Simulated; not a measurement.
# Cost against accuracy in the optics of CdCl2 (model structure)

How far do the settings move the optical read-outs of CdCl2 (model structure)? The cell was made here by substitution or stacking, whether or not such a phase is known.

Method: DFT, PBE, plane-wave PAW, default files, scalar-relativistic, independent-particle optical response without local fields.

## 1. Set-up

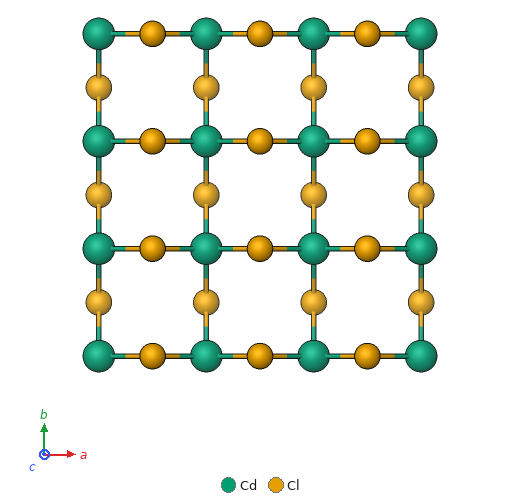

Start, viewed from above; cadmium teal, chlorine orange. 3×3×1 cells are drawn. Some periodic images of atoms are drawn too.

The cell holds 3 atoms: 1 Cd and 2 Cl. Cell: a = 3.925 Å, b = 3.925 Å, c = 29.459 Å, α = 90.0°, β = 90.0°, γ = 90.0°. All Zn replaced by Cd in a single layer of ZnCl2. Vacuum lies along c. The height across the vacuum is the one that the program set for its solve, not the one typed.

## 2. Relaxation

The structure was built or cut out here, so it is relaxed before any spectrum is computed.

This step: DFT, PBE, plane-wave PAW, default files, scalar-relativistic, relaxation.

Contents of input.yaml:

```yaml
crystal:
  lattice:
    - [3.92472393, 0.0, 0.0]
    - [0.0, 3.92472393, 0.0]
    - [0.0, 0.0, 18.6675]
  atoms:
    - { symbol: Cd, position: [0.0, 0.0, 0.5] }
    - { symbol: Cl, position: [0.5, 0.0, 0.57578716] }
    - { symbol: Cl, position: [0.0, 0.5, 0.42421284] }
  periodic: [true, true, false]
kpoints:
  mp_grid: { grid: [6, 6, 1] }
scf:
  occupations: { method: fermi_dirac, width: 0.05 }
hamiltonian:
  xc: pbe
  pseudopotentials: { kind: paw }
output:
  forces: true
  stress: true
relax:
  f_tol: 0.02
  max_steps: 50
  cell: {}
```

The run is started by

```console
$ dft run input.yaml --threads 4 --pin off --max-ram 8192MiB --backend cpu --events-out ev --progress --plain --runs-dir out
```

Numbers of over 12 decimals in the logs are rounded to 6 here.

Log:

```text
[...]
--- Relaxed structure (6 steps of the walk, 6 accepted, 1 SCFs on fresh bases) ---
  F+E_penalty+E_count = -10416.62395107 eV   max|allowed force component| = 8.621e-4 eV/Å   (the final SCF, on the basis selected at the relaxed cell)
  cell:  # Å, volume = 489.1405 Å³
    - [4.074812, 0, 0]
    - [0, 4.074812, 0.0]
    - [0, 0.0, 29.4590272372]
  atoms:
    - { symbol: Cd, position: [0, 0, 0.316838] }
    - { symbol: Cl, position: [0.5, 0, 0.366519] }
    - { symbol: Cl, position: [0, 0.5, 0.267157] }
[key lines of the parts left out:]
SCF converged after 6 iterations
Free energy (F): -10416.623951 eV
Fermi energy:    -6.083453 eV
P = ½ c Tr σ = 0.0045 N/m
```

Wall time 9.5 s (4 threads of Intel Xeon Platinum 8488C (Sapphire Rapids), shared host); peak memory 0.75 GiB.

With the open boundary the program solves in a cell lengthened to 29.5 Å along the normal; volumes below are of that cell.

Step by step:

```tsv
step	energy less that of the first step (eV)	largest force component (eV/Å)	volume (Å³)
1	0.0000	0.8315	453.77
2	-0.1132	0.0461	462.77
3	-0.1183	0.0110	468.81
4	-0.1241	0.0499	483.61
5	-0.1249	0.0261	488.45
6	-0.1250	0.0009	489.14
7*	-0.1258	0.0009	489.14
```

Relaxation steps marked * repeat the geometry before them on a plane-wave basis chosen anew for their cell, so energy and pressure can jump there.

The run keeps the 8 symmetry operations that it works with, so distortions that break them were not tested.

```tsv
cell as run	before	after	change
a (Å)	3.925	4.075	+3.8 %
b (Å)	3.925	4.075	+3.8 %
```

The atoms that moved most (Å, along periodic axes as changes of fractional coordinates times the final cell, across vacuum about the mean position):

```tsv
atom	dx	dy	dz	length
Cl3	0.000	0.000	-0.049	0.049
Cl2	0.000	0.000	0.049	0.049
```

The relaxed structure:

```cif
data_structure
_symmetry_space_group_name_H-M 'P 1'
_symmetry_Int_Tables_number 1
_cell_length_a 4.0748
_cell_length_b 4.0748
_cell_length_c 29.4590
_cell_angle_alpha 90.000
_cell_angle_beta 90.000
_cell_angle_gamma 90.000
_cell_volume 489.14
loop_
_atom_site_label
_atom_site_type_symbol
_atom_site_fract_x
_atom_site_fract_y
_atom_site_fract_z
_atom_site_occupancy
Cd1 Cd 0.00000 0.00000 0.31684 1
Cl2 Cl 0.50000 0.00000 0.36652 1
Cl3 Cl 0.00000 0.50000 0.26716 1
```

The relaxation ends with a largest force component of 8.6e-4 eV/Å.

## 3. Spectrum

With the density converged, the vertical transitions are summed over the zone.

This step: DFT, PBE, plane-wave PAW, default files, scalar-relativistic, independent-particle optical response without local fields.

Contents of input.yaml:

```yaml
crystal:
  lattice:
    - [4.074812197, 0.0, 0.0]
    - [0.0, 4.074812197, 0.0]
    - [0.0, 0.0, 17.93]
  atoms:
    - { symbol: Cd, position: [0.0, 0.0, 0.5] }
    - { symbol: Cl, position: [0.5, 0.0, 0.5816261657] }
    - { symbol: Cl, position: [0.0, 0.5, 0.4183738343] }
kpoints:
  mp_grid: { grid: [6, 6, 1] }
scf:
  occupations: { method: fixed }
hamiltonian:
  xc: pbe
  pseudopotentials: { kind: paw }
output:
  optics:
    e_range: [0, 15]
    de: 0.05
    sigma: 0.15
    nscf_kmesh: { grid: [14, 14, 1] }
    bands: { spectra_wanted_up_to: 15 }
```

Log:

```text
[...]
Crystal: 3 atoms, lattice volume = 297.711 Å³
Basis set: ecut = 420 eV, 5851 PW (Γ)
Bands: 21, of which v1, the nominal top of the filled ones, is band 17 counted from 1 (16 counted from 0)
[...]
k-points: 10 of 36
[...]
SCF 1 converged in 9 iterations: F = -10416.623977 eV  dr2 = 1.64e-12
[...]
SCF converged after 9 iterations
Free energy (F): -10416.623977 eV
[...]
Fermi energy:    -4.996745 eV
[...]
(head of the table of spectra)
# eps_inf(xx yy zz) = 1.728661 1.728661 1.700885
# eps_inf_bands = all
# eps_inf_summed_bands(xx yy zz) = 1.694556 1.694556 1.666759
# eps_inf_completed(xx yy zz) = 1.728661 1.728661 1.700885
# k_sum = mesh_cells
# eps2_relative_error = 0.0072
# eps_inf_relative_error = 0.0042
# f_sum_n_eff(xx yy zz) = 15.357730 15.357730 15.375419 of n_electrons = 34.000000
# f_sum_n_eff_momentum_only(xx yy zz) = 17.465691 17.465691 17.488923
# n_bands = 62
# n_bands_set_by = photon_energy
# valid_up_to_ev = 20.147779
# evaluated_top_ev = 122.950000
# all_electron_strengths = true
# band_completion = completed
# lanczos_steps = 8
# wanted_up_to_ev = 15.000000
# change_inside_cells = 0.0003 (estimated)
```

Elapsed: 23 s, on 4 threads; peak memory 1.2 GiB.

This step gave:

- static polarisability along x: 1.040 Å
- onset (0.5 % absorbance, or the direct gap if higher): 3.645 eV
- strongest absorbance peak: 10.30 eV
- peak absorbance: 12.01 %
- least direct gap on the mesh: 3.645 eV
- bands summed: 62
- spectra valid up to: 20.15 eV
- program's estimate of the k-sum error in Im epsilon: 0.72 %
- electrons in the f-sum: 15.36

The absorbance of the free sheet, E ∥ x or y has structure finer than the step of the table below, so its rows give means over 1 eV, whole bins alone (the curve runs from 0 to 15 eV). Peaks (eV: height): 5.4: 5.92, 8.1: 10.6, 8.7: 8.32, 10.3: 12.0, 12.5: 7.35.

Absorbance of the free sheet, E ∥ x or y against photon energy; means over each step:

```tsv
photon energy (eV)	absorbance of the free sheet, E ∥ x or y (%)
2	0
3	0.00695
4	1.22
5	3.39
6	3.07
7	3.17
8	7.74
9	6.91
10	9.58
11	9.14
12	5.73
13	5.59
14	4.67
```

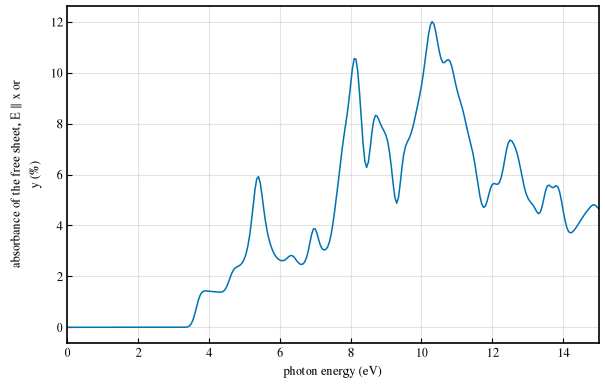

Absorbance of the free sheet, E ∥ x or y, plotted against photon energy.

## 4. Sum at the mesh points, 14×14×1

Without k·p interpolation the sum runs over the mesh points alone, as most programs do it; it is cheaper and noisier.

Changes to input.yaml since step 3:

```diff
@@ -22,2 +22,3 @@
     nscf_kmesh: { grid: [14, 14, 1] }
+    kdotp_interpolation: "off"
     bands: { spectra_wanted_up_to: 15 }
```

Log:

```text
[...]
Crystal: 3 atoms, lattice volume = 297.711 Å³
Basis set: ecut = 420 eV, 5851 PW (Γ)
Bands: 21, of which v1, the nominal top of the filled ones, is band 17 counted from 1 (16 counted from 0)
[...]
k-points: 10 of 36
[...]
SCF 1 converged in 9 iterations: F = -10416.623977 eV  dr2 = 1.64e-12
[...]
SCF converged after 9 iterations
Free energy (F): -10416.623977 eV
[...]
Fermi energy:    -4.996745 eV
[...]
(head of the table of spectra)
# eps_inf(xx yy zz) = 1.728635 1.728635 1.700912
# eps_inf_bands = all
# eps_inf_summed_bands(xx yy zz) = 1.694531 1.694531 1.666787
# eps_inf_completed(xx yy zz) = 1.728635 1.728635 1.700912
# k_sum = mesh_points (output.optics.kdotp_interpolation: off)
# eps_inf_relative_error = 0.0010
# f_sum_n_eff(xx yy zz) = 15.354154 15.354154 15.379428 of n_electrons = 34.000000
# f_sum_n_eff_momentum_only(xx yy zz) = 17.462549 17.462549 17.491978
# n_bands = 62
# n_bands_set_by = photon_energy
# valid_up_to_ev = 20.147779
# evaluated_top_ev = 122.900000
# all_electron_strengths = true
# band_completion = completed
# lanczos_steps = 8
# wanted_up_to_ev = 15.000000
```

Elapsed: 16 s, on 4 threads; peak memory 1 GiB; 60 s of CPU time.

This step gave:

* electrons in the f-sum: 15.35

The sum runs over mesh points 0.11 Å⁻¹ apart with no interpolation, so peaks are partly noise of the mesh and static values carry its error.

The absorbance of the free sheet has structure finer than the step of the table below, so its rows give means over 1 eV, whole bins alone (the curve runs from 0 to 15 eV). Peaks (eV: height): base run 5.4: 5.92, 8.1: 10.6, 8.7: 8.32, 10.3: 12.0, 12.5: 7.35; sum at the mesh points, 14×14×1 5.5: 5.81, 8.2: 10.9, 8.7: 8.21, 10.3: 11.9, 12.5: 7.41.

The runs together. Table of absorbance of the free sheet by photon energy; means over each step:

```tsv
photon energy (eV)	base run (%)	sum at the mesh points, 14×14×1 (%)
2	0	0
3	0.00695	0.00678
4	1.22	1.22
5	3.39	3.38
6	3.07	3.06
7	3.17	3.15
8	7.74	7.76
9	6.91	6.90
10	9.58	9.59
11	9.14	9.13
12	5.73	5.74
13	5.59	5.59
14	4.67	4.65
```

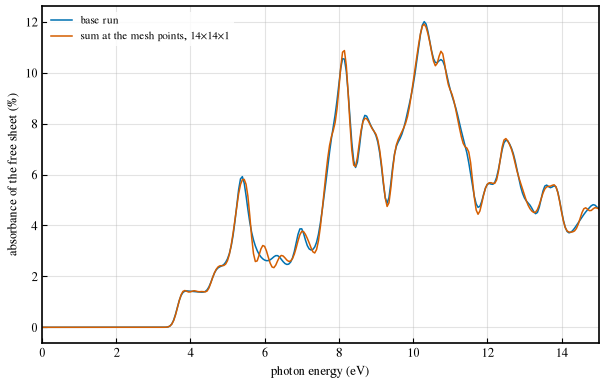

Absorbance of the free sheet, plotted against photon energy.

The static polarisability stays at 1.04 Å and the least direct gap stays at 3.65 eV, in 68 % of the base run's time.

## 5. Norm-conserving files

Norm-conserving potentials need a higher cutoff and treat the core region otherwise than PAW, so they check the potentials.

This step: DFT, PBE, plane waves, norm-conserving files, scalar-relativistic, independent-particle optical response without local fields.

Changes to input.yaml since step 4:

```diff
@@ -15,3 +15,3 @@
   xc: pbe
-  pseudopotentials: { kind: paw }
+  pseudopotentials: { kind: nc }
 output:
@@ -22,3 +22,2 @@
     nscf_kmesh: { grid: [14, 14, 1] }
-    kdotp_interpolation: "off"
     bands: { spectra_wanted_up_to: 15 }
```

Log:

```text
[...]
Crystal: 3 atoms, lattice volume = 297.711 Å³
Basis set: ecut = 1071 eV, 23723 PW (Γ)
Bands: 21, of which v1, the nominal top of the filled ones, is band 17 counted from 1 (16 counted from 0)
[...]
k-points: 10 of 36
[...]
SCF 1 converged in 7 iterations: F = -5662.838211 eV  dr2 = 3.80e-8
[...]
SCF converged after 7 iterations
Free energy (F): -5662.838211 eV
[...]
Fermi energy:    -4.981969 eV
[...]
(head of the table of spectra)
# eps_inf(xx yy zz) = 1.730207 1.730207 1.702577
# eps_inf_bands = all
# eps_inf_summed_bands(xx yy zz) = 1.696404 1.696404 1.668799
# eps_inf_completed(xx yy zz) = 1.730207 1.730207 1.702577
# k_sum = mesh_cells
# eps2_relative_error = 0.0073
# eps_inf_relative_error = 0.0044
# f_sum_n_eff(xx yy zz) = 15.527940 15.527940 15.560672 of n_electrons = 34.000000
# f_sum_n_eff_momentum_only(xx yy zz) = 19.700261 19.700261 19.749203
# n_bands = 63
# n_bands_set_by = photon_energy
# valid_up_to_ev = 20.310961
# evaluated_top_ev = 123.100000
# band_completion = completed
# lanczos_steps = 12
# wanted_up_to_ev = 15.000000
# change_inside_cells = 0.0003 (estimated)
```

Run time: 93 s. Hardware: 4 threads; peak memory 2.9 GiB; 6 min of CPU time.

This step gave:

| Item | Value |
| --- | --- |
| static polarisability along x | 1.042 Å |
| strongest absorbance peak | 10.31 eV |
| peak absorbance | 12.10 % |
| bands summed | 63 |
| spectra valid up to | 20.31 eV |
| program's estimate of the k-sum error in Im epsilon | 0.73 % |
| electrons in the f-sum | 15.53 |

The absorbance of the free sheet has structure finer than the step of the table below, so its rows give means over 0.5 eV, whole bins alone (the curve runs from 0 to 15 eV). Peaks (eV: height): base run 5.40: 5.92, 8.10: 10.6, 8.70: 8.32, 10.30: 12.0, 12.50: 7.35; norm-conserving files 5.40: 5.91, 8.15: 10.5, 8.70: 8.34, 10.30: 12.1, 12.50: 7.40.

The runs together. Absorbance of the free sheet against photon energy; means over each step:

```tsv
photon energy (eV)	base run (%)	norm-conserving files (%)
3.0	0	0
3.5	0.347	0.345
4.0	1.40	1.38
4.5	1.72	1.70
5.0	2.99	2.97
5.5	4.79	4.79
6.0	2.76	2.76
6.5	2.64	2.65
7.0	3.40	3.38
7.5	4.39	4.38
8.0	9.15	9.11
8.5	7.46	7.46
9.0	7.19	7.24
9.5	6.46	6.44
10.0	9.68	9.70
10.5	11.1	11.2
11.0	9.38	9.44
11.5	6.35	6.41
12.0	5.39	5.42
12.5	6.90	6.94
13.0	5.27	5.32
13.5	5.13	5.17
14.0	4.61	4.67
14.5	4.21	4.26
```

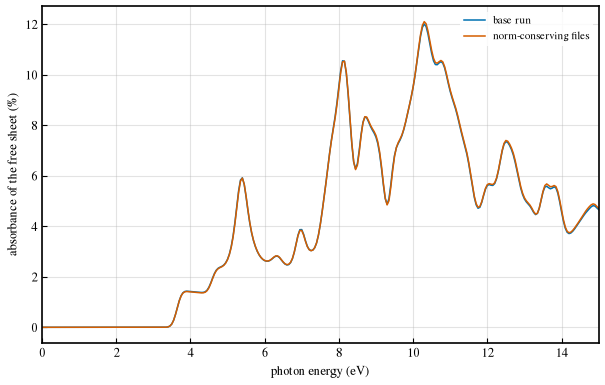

Absorbance of the free sheet against photon energy.

The static polarisability stays at 1.04 Å, the least direct gap stays at 3.65 eV, the onset stays at 3.65 eV and the strongest peak stays at 10.3 eV, at 4.0 times the base run's time.

## 6. The ladder

Times are for 4 threads of Intel Xeon Platinum 8488C (Sapphire Rapids), shared host. The series side by side:

```tsv
no.	run	static polarisability along x (Å)	least direct gap on the mesh (eV)	time	memory (GiB)
1	spectrum	1.040	3.645	23 s	1.2
2	sum at the mesh points, 14×14×1 (k not converged)	1.040	3.645	16 s	1.0
3	norm-conserving files	1.042	3.645	93 s	2.9
```

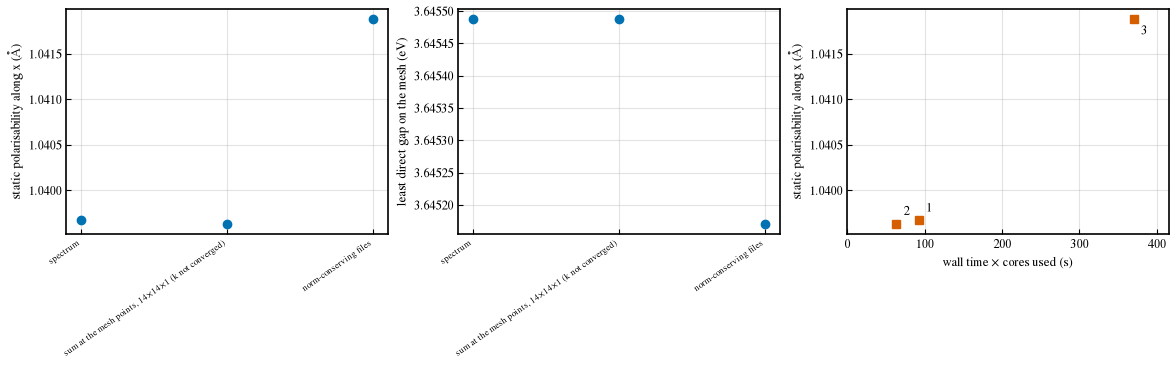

The series as plots; the last panel sets the first result against cost, with the runs numbered as in the table.

## 7. Summary of results

| Quantity | Value |
| --- | --- |
| static polarisability along x | 1.04 Å |
| onset (0.5 % absorbance, or the direct gap if higher) | 3.65 eV |
| strongest absorbance peak | 10.3 eV |
| peak absorbance | 12.0 % |

The static polarisability changes by under 1 % in “norm-conserving files” and “sum at the mesh points, 14×14×1”. Lines 0.15 eV wide carry a tail of absorption under the direct gap, past the threshold already at 3.60 eV. Excitons and phonon-assisted transitions are missing, and so are local fields; PBE gaps are as a rule too small, which pulls the onset down and the polarisability up. In the base run ε includes the program's bounded estimate of what the bands above those summed add. In the base run the cell is 17.9 Å high, and the in-plane polarisability is (ε − 1) times that height over 4π; a run in another cell uses its own height.

[Logs are printed without paths, hosts, clocks, repeated set-up lines and the standing remarks that a program may print on its own settings, such as how far it seeks lower states.]

[Hosts, paths, dates, database ids (printed as entryN), source tags and the programs' standing remarks are cut or masked in the printed files.]
